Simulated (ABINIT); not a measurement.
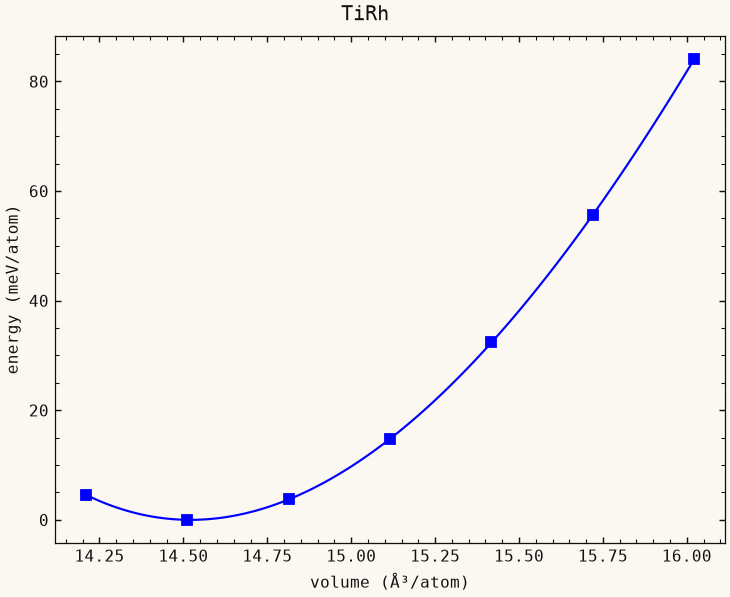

Caption: Energy against volume for TiRh, space group Pm-3m (No. 221).

A third-order Birch–Murnaghan fit gives V0 = 14.52 Å³/atom, B0 = 210 GPa and B′ = 4.9. The energy is 4.61 meV/atom at volume 14.21 Å³/atom and 84.12 meV/atom at 16.02 Å³/atom; the lowest computed point is at volume 14.51 Å³/atom (0.01 meV/atom), in a single well.

Method: plane-wave DFT, no spin polarisation; energies at scaled volumes of the given cell, shape and fractions fixed, counted from the fit's minimum, third-order Birch-Murnaghan fit (ABINIT 10.8.3). Level: PBEsol.

| setting | value |
| --- | --- |
| k mesh | 9×9×9 |
| occupations | Fermi–Dirac |
| smearing width | 0.05 eV |
| potentials | JTH PAW PBE v2.0 |
| wave cutoff | 435.4 eV |
| program settings | ecut fine grid 870.764 eV |

Cell as given: a = 3.115 Å, b = 3.115 Å, c = 3.115 Å, α = 90.00°, β = 90.00°, γ = 90.00°; 2 atoms.

Note: pressures at fixed basis lie under the slope of the energies.

Input of the run:
```
ndtset 7
getwfk -1
scalecart1 3*0.9795861087
scalecart2 3*0.9864848297
scalecart3 3*0.9932883884
scalecart4 3*1.0000000000
scalecart5 3*1.0066227096
scalecart6 3*1.0131594038
scalecart7 3*1.0196128224

pp_dirpath "./"
pseudos "Rh.GGA_PBE-JTH.xml, Ti.GGA_PBE-JTH.xml"

acell 3*1.0
rprim
     5.8868786029     0.0000000000     0.0000000000
     0.0000000000     5.8868786029     0.0000000000
     0.0000000000     0.0000000000     5.8868786029
ntypat 2
znucl 45 22
natom 2
typat 1 2
xred
     0.0000000000     0.0000000000     0.0000000000
     0.5000000000     0.5000000000     0.5000000000

ecut 435.382180 eV
pawecutdg 32.0
pawxcdev 0

kptopt 1
ngkpt 9 9 9
nshiftk 1
shiftk 0.0 0.0 0.0

ixc -116133

nband 19
occopt 3
tsmear 0.05 eV

nstep 100
tolvrs 1.0e-9

iomode 3
prtwf 1
prtden 0
prteig 0
prtebands 0
enunit 1
```

Run as:
```bash
abinit run.abi > log 2>&1
```

Timing: a run of the PBEsol equation of state behind this (2 atoms in its input) took 2.7 min on one thread of Intel Xeon Platinum 8488C (Sapphire Rapids). The host was shared with other jobs, which can slow a run.
